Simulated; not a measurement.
**Geometry relaxation of SrCo$_{2}$As$_{2}$ (part 1 of 3)**

System: SrCo$_{2}$As$_{2}$ (I4/mmm, 10 atoms in the cell).
Method: DFT, PBE, plane waves, PAW, spin-polarised.

The structure derives from a Materials Project entry. Figures and captions count atoms from 1; the log counts them from 0 in places.

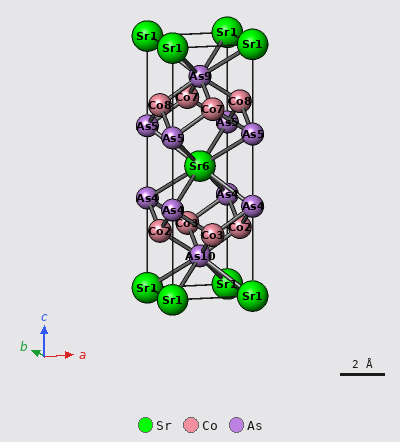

*The structure as given in the input (ball-and-stick view of the cell of the calculation, seen slightly off an axis; atoms are numbered from 1 in the order of the input).*

The input:
```yaml
crystal:
  lattice:
    - [3.8643035844, 0.0, 0.0]
    - [0.0, 3.8643035844, 0.0]
    - [0.0, 0.0, 11.735955164]
  atoms:
    - { symbol: Sr, position: [0.0, 0.0, 0.0] }
    - { symbol: Co, position: [0.0, 0.5, 0.25], spin: 0.45 }
    - { symbol: Co, position: [0.5, 0.0, 0.25], spin: 0.45 }
    - { symbol: As, position: [0.0, 0.0, 0.3565091933] }
    - { symbol: As, position: [0.0, 0.0, 0.6434908067] }
    - { symbol: Sr, position: [0.5, 0.5, 0.5] }
    - { symbol: Co, position: [0.5, 1.0, 0.75], spin: -0.45 }
    - { symbol: Co, position: [1.0, 0.5, 0.75], spin: -0.45 }
    - { symbol: As, position: [0.5, 0.5, 0.8565091933] }
    - { symbol: As, position: [0.5, 0.5, 1.1434908067] }
basis:
  ecutwfc: 300
  ecutrho_ratio: 4
kpoints:
  mp_grid: { grid: [4, 4, 2] }
hamiltonian:
  xc: pbe
scf:
  occupations: { method: gaussian, width: 0.05 }
output:
  forces: true
  stress: true
  eigenvalues: true
  populations: true
magnetization:
  spin_polarized: true
relax:
  f_tol: 0.01
  max_steps: 40
  cell: { stress_tol: 0.1, fix: [volume] }
```

Launch command:
```bash
dft run input.yaml --threads 1 --pin off --max-ram 2560MiB --backend cpu --events-out ev --progress --plain --runs-dir out
```

What the program printed:
```
Warning: basis.ecutwfc = 300 eV is below the records' recommended 420 eV, and the density's cutoff is lower with it unless basis.ecutrho_ratio is high enough to keep the records' density cutoff: compare with a run at a higher cutoff
Warning: basis.ecutrho_ratio = 4 (ecutrho = 1200 eV) is below the records' recommended 1680 eV
Engine: dft, x86_64-unknown-linux-gnu
Pseudopotentials: kind: paw
Pseudopotential: Sr, paw, valence charge 10, recommended cutoff 420 eV (normal), Sr.paw
Pseudopotential: Co, paw, valence charge 17, recommended cutoff 420 eV (normal), Co.paw
Pseudopotential: As, paw, valence charge 15, recommended cutoff 420 eV (normal), As.paw
Functional definition: PBE
  parameter kappa = 0.804
  parameter beta = 0.06672455060314922
  exchange = pbe_x(kappa = kappa, mu = beta*pi^2/3)
  correlation = pbe_c(beta = beta)
Crystal: 10 atoms, lattice volume = 175.251 Å³
Basis set: ecut = 300 eV, 2089 PW (Γ), exchange–correlation on 48×48×144 points (8 copies of the dense FFT grid, shifted against one another)
Bands: 90, of which v1, the nominal top of the filled ones, is band 74 counted from 1 (73 counted from 0)
Symmetry: 16 space group operations
Space group: P4/nmm (ITA 129), of the structure as read, at distance tolerance 5.6e-5 Å
Magnetic group: BNS 129.422 (UNI 1082), of the structure as read, at distance tolerance 5.6e-5 Å
k-points: 12 of 32
Non-local potential: Sr, projectors of the file, l = 0: 3, l = 1: 2, l = 2: 2
Non-local potential: Co, projectors of the file, l = 0: 3, l = 1: 2, l = 2: 3, l = 3: 1
Non-local potential: As, projectors of the file, l = 0: 2, l = 1: 2, l = 2: 3, l = 3: 1
PAW form: soft (Blöchl's): semilocal exchange-correlation on the pseudo side does not see the compensation charge
PAW one-centre angular grid: Sr, 110 points (default); XC on 64 Gauss nodes
PAW one-centre angular grid: Co, 590 points (default); XC on 64 Gauss nodes
PAW one-centre angular grid: As, 590 points (default); XC on 64 Gauss nodes
Initial density: superposition of atomic densities (chi_scale 0.1, normalization cell, long waves kept (reshape's long-wave potential 0.02 eV rms))
Starting moments: Σ|m| = 1.8 μB on 4 of 10 sites
Starting magnetic order: antiferromagnet; a translation exchanges its spin sublattices: spin-degenerate at every k-point
Initial wavefunctions: pseudopotential atomic-orbital guess
Functional: x = pbe(κ = 0.804, μ = 0.2195149727645171), c = pbe(β = 0.06672455060314922)
SCF iter   1: F=—  HF=-47022.593957 eV  |F-HF|=—  |Δ(HF+E_count)|=         —  Δρ=6.81e-2 (↑6.81e-2 ↓6.81e-2)  dr2=2.73e1  dr2_m=1.04e-1  M=0.000 μB ∫|m|=1.388 μB  β_m=0.30  ethr=3.10e-3  ⟨swp⟩=6.2  Hψ=4085  notcnv=0  defer=19
Mixer restart at iter 1: flushing history
preconditioner: auto → Kerker (q_TF=auto, 2.653 Å⁻¹)  [metal: Δε(μ)=0.032 eV  Ē_g=9.001 eV  σ=0.050 eV  W_gap=0.35  n_scr=56 (ndim 8)  ℏωp=23.8 eV  f_vac=0.000  D(μ)=10.22/eV (n_scr^D=92)]
spin=Collinear: Kerker preconditioning applied to the charge; magnetization (m = ρ↑ − ρ↓) channel mixes plain (no charge-response kernel on spin).
SCF iter   2: F=—  HF=-47014.362439 eV  |F-HF|=—  |Δ(HF+E_count)|=    8.23e0  Δρ=1.64e-2 (↑1.64e-2 ↓1.64e-2)  dr2=2.03e0  dr2_m=1.46e-2  M=0.000 μB ∫|m|=1.633 μB  β_m=0.29  ethr=3.10e-3  ⟨swp⟩=2.5  Hψ=2246  notcnv=0  defer=96
SCF iter   3: F=—  HF=-47016.164504 eV  |F-HF|=—  |Δ(HF+E_count)|=    1.80e0  Δρ=1.74e-2 (↑1.74e-2 ↓1.74e-2)  dr2=1.69e0  dr2_m=2.36e-2  M=0.000 μB ∫|m|=1.704 μB  β_m=0.50  ethr=1.37e-3  ⟨swp⟩=2.0  Hψ=1329  notcnv=0  defer=99
SCF iter   4: F=—  HF=-47020.335980 eV  |F-HF|=—  |Δ(HF+E_count)|=    4.17e0  Δρ=1.15e-2 (↑1.15e-2 ↓1.15e-2)  dr2=1.02e0  dr2_m=5.91e-3  M=0.000 μB ∫|m|=1.828 μB  β_m=0.74  ethr=1.14e-3  ⟨swp⟩=2.1  Hψ=1487  notcnv=0  defer=98
SCF iter   5: F=—  HF=-47020.892218 eV  |F-HF|=—  |Δ(HF+E_count)|=   5.56e-1  Δρ=2.51e-3 (↑2.51e-3 ↓2.51e-3)  dr2=5.17e-2  dr2_m=2.00e-4  M=0.000 μB ∫|m|=1.859 μB  β_m=0.77  ethr=6.86e-4  ⟨swp⟩=2.5  Hψ=1665  notcnv=0  defer=100
SCF iter   6: F=—  HF=-47020.880179 eV  |F-HF|=—  |Δ(HF+E_count)|=         —  Δρ=1.28e-3 (↑1.28e-3 ↓1.28e-3)  dr2=1.89e-2  dr2_m=4.56e-4  M=0.000 μB ∫|m|=1.865 μB  β_m=0.77  ethr=3.49e-5  ⟨swp⟩=2.0  Hψ=1868  notcnv=0  defer=100
SCF iter   7: F=—  HF=-47020.881367 eV  |F-HF|=—  |Δ(HF+E_count)|=   1.19e-3  Δρ=7.93e-4 (↑7.93e-4 ↓7.93e-4)  dr2=6.08e-3  dr2_m=1.11e-4  M=0.000 μB ∫|m|=1.869 μB  β_m=0.88  ethr=1.28e-5  ⟨swp⟩=2.6  Hψ=1758  notcnv=0  defer=100
SCF iter   8: F=—  HF=-47020.881776 eV  |F-HF|=—  |Δ(HF+E_count)|=   4.09e-4  Δρ=4.52e-4 (↑4.52e-4 ↓4.52e-4)  dr2=1.89e-3  dr2_m=2.75e-5  M=0.000 μB ∫|m|=1.872 μB  β_m=0.86  ethr=4.11e-6  ⟨swp⟩=1.6  Hψ=1134  notcnv=0  defer=100
SCF iter   9: F=—  HF=-47020.881689 eV  |F-HF|=—  |Δ(HF+E_count)|=   8.71e-5  Δρ=2.12e-4 (↑2.12e-4 ↓2.12e-4)  dr2=3.06e-4  dr2_m=3.30e-6  M=0.000 μB ∫|m|=1.872 μB  β_m=0.91  ethr=1.28e-6  ⟨swp⟩=2.3  Hψ=1527  notcnv=0  defer=100
SCF iter  10: F=—  HF=-47020.881669 eV  |F-HF|=—  |Δ(HF+E_count)|=   1.96e-5  Δρ=7.46e-5 (↑7.46e-5 ↓7.46e-5)  dr2=4.74e-5  dr2_m=5.74e-7  M=0.000 μB ∫|m|=1.872 μB  β_m=0.95  ethr=2.06e-7  ⟨swp⟩=2.3  Hψ=1548  notcnv=0  defer=100
SCF iter  11: F=—  HF=-47020.881678 eV  |F-HF|=—  |Δ(HF+E_count)|=   8.92e-6  Δρ=1.73e-5 (↑1.73e-5 ↓1.73e-5)  dr2=1.92e-6  dr2_m=2.73e-8  M=0.000 μB ∫|m|=1.872 μB  β_m=0.98  ethr=3.20e-8  ⟨swp⟩=2.0  Hψ=1357  notcnv=0  defer=100
SCF iter  12: F=—  HF=-47020.881678 eV  |F-HF|=—  |Δ(HF+E_count)|=   1.61e-7  Δρ=1.14e-5 (↑1.14e-5 ↓1.14e-5)  dr2=8.17e-7  dr2_m=1.21e-9  M=0.000 μB ∫|m|=1.872 μB  β_m=0.92  ethr=1.30e-9  ⟨swp⟩=2.1  Hψ=1780  notcnv=0  defer=100
SCF iter  13: F=—  HF=-47020.881678 eV  |F-HF|=—  |Δ(HF+E_count)|=   1.32e-8  Δρ=1.67e-6 (↑1.67e-6 ↓1.67e-6)  dr2=1.38e-8  dr2_m=2.34e-11  M=0.000 μB ∫|m|=1.872 μB  β_m=0.91  ethr=5.52e-10  ⟨swp⟩=2.0  Hψ=1312  notcnv=0  defer=100
SCF iter  14: F=-47020.881678 eV  HF=-47020.881678 eV  |F-HF|=8.00e-10  |Δ(HF+E_count)|=   4.50e-9  Δρ=3.63e-7 (↑3.63e-7 ↓3.63e-7)  dr2=1.65e-9  dr2_m=4.54e-12  M=0.000 μB ∫|m|=1.872 μB  ethr=9.29e-12  ⟨swp⟩=8.4  Hψ=4313  notcnv=0
SCF 1 converged in 14 iterations: F = -47020.881678 eV  dr2 = 1.65e-9
  greatest PAW one-centre occupation: 1.002 electrons in one spin orbital (limit 2), on the Co atom at site 7 (counted from 0), in its partial waves of l = 1
relax step   1: F+E_penalty+E_count = -47020.88167811 eV  Δ(F+E_penalty+E_count) = +0.000e0 eV  max|allowed force component| = 2.098e-1 eV/Å  Δτ_max = 0.0000 Å  P = +3.974 GPa  Ω = 175.251 Å³  fix = [volume]  reactions: volume +3.974 GPa  (14 SCF iters, dr2 threshold 1.00e-7 eV, accepted)
Basis set: ecut = 300 eV, 2113 PW (Γ), exchange–correlation on 48×48×144 points (8 copies of the dense FFT grid, shifted against one another)
Initial density: handed on by an earlier stage of this run
Starting moments: Σ|m| = 1.8 μB on 4 of 10 sites; this step starts from the density that it was given
Initial wavefunctions: those handed on with the density
iter 1 solved again at ethr=3.95e-6 eV; its pass at ethr=3.10e-3 eV (dr2=5.84e-3 eV) is discarded
SCF iter   1: F=—  HF=-47020.886929 eV  |F-HF|=—  |Δ(HF+E_count)|=         —  Δρ=1.07e-3 (↑1.07e-3 ↓1.07e-3)  dr2=5.92e-3  dr2_m=7.19e-4  M=0.000 μB ∫|m|=1.902 μB  β_m=0.65  ethr=3.95e-6  ⟨swp⟩=2.2  Hψ=4732  notcnv=0
preconditioner: auto → Kerker (q_TF=auto, 2.143 Å⁻¹)  [metal: Δε(μ)=0.018 eV  Ē_g=9.082 eV  σ=0.050 eV  W_gap=0.20  n_scr=26 (ndim 8)  ℏωp=23.8 eV  f_vac=0.000  D(μ)=13.48/eV (n_scr^D=160)]
spin=Collinear: Kerker preconditioning applied to the charge; magnetization (m = ρ↑ − ρ↓) channel mixes plain (no charge-response kernel on spin).
SCF iter   2: F=—  HF=-47020.885088 eV  |F-HF|=—  |Δ(HF+E_count)|=   1.84e-3  Δρ=6.92e-4 (↑6.92e-4 ↓6.92e-4)  dr2=1.68e-3  dr2_m=5.31e-5  M=0.000 μB ∫|m|=1.899 μB  β_m=0.44  ethr=3.95e-6  ⟨swp⟩=2.2  Hψ=1623  notcnv=0
SCF iter   3: F=—  HF=-47020.885328 eV  |F-HF|=—  |Δ(HF+E_count)|=   2.40e-4  Δρ=2.54e-4 (↑2.54e-4 ↓2.54e-4)  dr2=3.54e-4  dr2_m=5.38e-5  M=0.000 μB ∫|m|=1.900 μB  β_m=0.54  ethr=1.14e-6  ⟨swp⟩=2.0  Hψ=1941  notcnv=0
SCF iter   4: F=—  HF=-47020.885493 eV  |F-HF|=—  |Δ(HF+E_count)|=   1.65e-4  Δρ=1.53e-4 (↑1.53e-4 ↓1.53e-4)  dr2=1.18e-4  dr2_m=3.86e-6  M=0.000 μB ∫|m|=1.900 μB  β_m=0.77  ethr=2.39e-7  ⟨swp⟩=2.0  Hψ=1332  notcnv=0
SCF iter   5: F=—  HF=-47020.885753 eV  |F-HF|=—  |Δ(HF+E_count)|=   2.60e-4  Δρ=7.97e-5 (↑7.97e-5 ↓7.97e-5)  dr2=5.40e-5  dr2_m=2.32e-7  M=0.000 μB ∫|m|=1.900 μB  β_m=0.89  ethr=7.98e-8  ⟨swp⟩=2.0  Hψ=1399  notcnv=0
SCF iter   6: F=—  HF=-47020.885795 eV  |F-HF|=—  |Δ(HF+E_count)|=   4.27e-5  Δρ=2.36e-5 (↑2.36e-5 ↓2.36e-5)  dr2=8.51e-6  dr2_m=1.58e-8  M=0.000 μB ∫|m|=1.900 μB  β_m=0.78  ethr=3.65e-8  ⟨swp⟩=2.0  Hψ=1785  notcnv=0
SCF iter   7: F=—  HF=-47020.885793 eV  |F-HF|=—  |Δ(HF+E_count)|=   2.69e-6  Δρ=5.55e-6 (↑5.55e-6 ↓5.55e-6)  dr2=2.98e-7  dr2_m=4.50e-9  M=0.000 μB ∫|m|=1.900 μB  β_m=0.89  ethr=5.75e-9  ⟨swp⟩=2.1  Hψ=1785  notcnv=0
SCF iter   8: F=-47020.885792 eV  HF=-47020.885793 eV  |F-HF|=5.78e-7  |Δ(HF+E_count)|=   9.74e-8  Δρ=9.30e-6 (↑9.30e-6 ↓9.30e-6)  dr2=6.43e-7  dr2_m=3.35e-10  M=0.000 μB ∫|m|=1.900 μB  ethr=2.02e-10  ⟨swp⟩=3.2  Hψ=3290  notcnv=0
SCF 2 converged in 8 iterations: F = -47020.885792 eV  dr2 = 6.43e-7
relax step   2: F+E_penalty+E_count = -47020.88579212 eV  Δ(F+E_penalty+E_count) = -4.114e-3 eV  max|allowed force component| = 4.543e-2 eV/Å  Δτ_max = 0.0117 Å  P = +3.344 GPa  Ω = 175.251 Å³  fix = [volume]  reactions: volume +3.344 GPa  (8 SCF iters, dr2 threshold 1.00e-6 eV, accepted)
Basis set: ecut = 300 eV, 2081 PW (Γ), exchange–correlation on 48×48×144 points (8 copies of the dense FFT grid, shifted against one another)
iter 1 solved again at ethr=4.77e-7 eV; its pass at ethr=3.10e-3 eV (dr2=7.06e-4 eV) is discarded
SCF iter   1: F=—  HF=-47020.889674 eV  |F-HF|=—  |Δ(HF+E_count)|=         —  Δρ=4.45e-4 (↑4.45e-4 ↓4.45e-4)  dr2=6.13e-4  dr2_m=2.29e-4  M=0.000 μB ∫|m|=1.883 μB  β_m=0.65  ethr=4.77e-7  ⟨swp⟩=3.0  Hψ=4582  notcnv=0
preconditioner: auto → Kerker (q_TF=auto, 2.143 Å⁻¹)  [metal: Δε(μ)=0.025 eV  Ē_g=9.080 eV  σ=0.050 eV  W_gap=0.27  n_scr=26 (ndim 8)  ℏωp=23.8 eV  f_vac=0.000  D(μ)=12.61/eV (n_scr^D=120)]
spin=Collinear: Kerker preconditioning applied to the charge; magnetization (m = ρ↑ − ρ↓) channel mixes plain (no charge-response kernel on spin).
SCF iter   2: F=—  HF=-47020.889569 eV  |F-HF|=—  |Δ(HF+E_count)|=   1.05e-4  Δρ=2.01e-4 (↑2.01e-4 ↓2.01e-4)  dr2=1.42e-4  dr2_m=3.38e-5  M=0.000 μB ∫|m|=1.883 μB  β_m=0.61  ethr=4.14e-7  ⟨swp⟩=2.0  Hψ=1393  notcnv=0
SCF iter   3: F=—  HF=-47020.889553 eV  |F-HF|=—  |Δ(HF+E_count)|=   1.60e-5  Δρ=1.16e-4 (↑1.16e-4 ↓1.16e-4)  dr2=6.34e-5  dr2_m=4.80e-6  M=0.000 μB ∫|m|=1.882 μB  β_m=0.54  ethr=9.57e-8  ⟨swp⟩=2.0  Hψ=1975  notcnv=0
SCF iter   4: F=—  HF=-47020.889530 eV  |F-HF|=—  |Δ(HF+E_count)|=   2.28e-5  Δρ=2.66e-5 (↑2.66e-5 ↓2.66e-5)  dr2=4.80e-6  dr2_m=4.12e-8  M=0.000 μB ∫|m|=1.882 μB  β_m=0.77  ethr=4.28e-8  ⟨swp⟩=2.0  Hψ=1385  notcnv=0
SCF iter   5: F=—  HF=-47020.889536 eV  |F-HF|=—  |Δ(HF+E_count)|=   5.28e-6  Δρ=1.73e-5 (↑1.73e-5 ↓1.73e-5)  dr2=2.02e-6  dr2_m=5.65e-9  M=0.000 μB ∫|m|=1.882 μB  β_m=0.77  ethr=3.25e-9  ⟨swp⟩=2.0  Hψ=1393  notcnv=0
SCF iter   6: F=—  HF=-47020.889537 eV  |F-HF|=—  |Δ(HF+E_count)|=   1.30e-6  Δρ=9.43e-6 (↑9.43e-6 ↓9.43e-6)  dr2=8.14e-7  dr2_m=3.02e-10  M=0.000 μB ∫|m|=1.882 μB  β_m=0.88  ethr=1.36e-9  ⟨swp⟩=2.0  Hψ=1781  notcnv=0
SCF iter   7: F=-47020.889537 eV  HF=-47020.889537 eV  |F-HF|=1.71e-8  |Δ(HF+E_count)|=   3.96e-7  Δρ=2.53e-6 (↑2.53e-6 ↓2.53e-6)  dr2=2.66e-8  dr2_m=1.62e-9  M=0.000 μB ∫|m|=1.882 μB  ethr=5.50e-10  ⟨swp⟩=2.6  Hψ=3599  notcnv=0
SCF 3 converged in 7 iterations: F = -47020.889537 eV  dr2 = 2.66e-8
relax step   3: F+E_penalty+E_count = -47020.88953721 eV  Δ(F+E_penalty+E_count) = -3.745e-3 eV  max|allowed force component| = 4.687e-2 eV/Å  Δτ_max = 0.0005 Å  P = +3.474 GPa  Ω = 175.251 Å³  energy of the carried Pulay correction = -3.599e-15 eV  fix = [volume]  reactions: volume +3.474 GPa  (7 SCF iters, dr2 threshold 1.00e-6 eV, accepted)
iter 1 solved again at ethr=4.68e-8 eV; its pass at ethr=3.10e-3 eV (dr2=6.93e-5 eV) is discarded
```

Cost: the run behind this (10 atoms in its input) took 53 s on one thread of Intel Xeon 6975P-C (Granite Rapids), with a peak memory of 0.58 GiB. The host was shared with other jobs. The program was a development build.
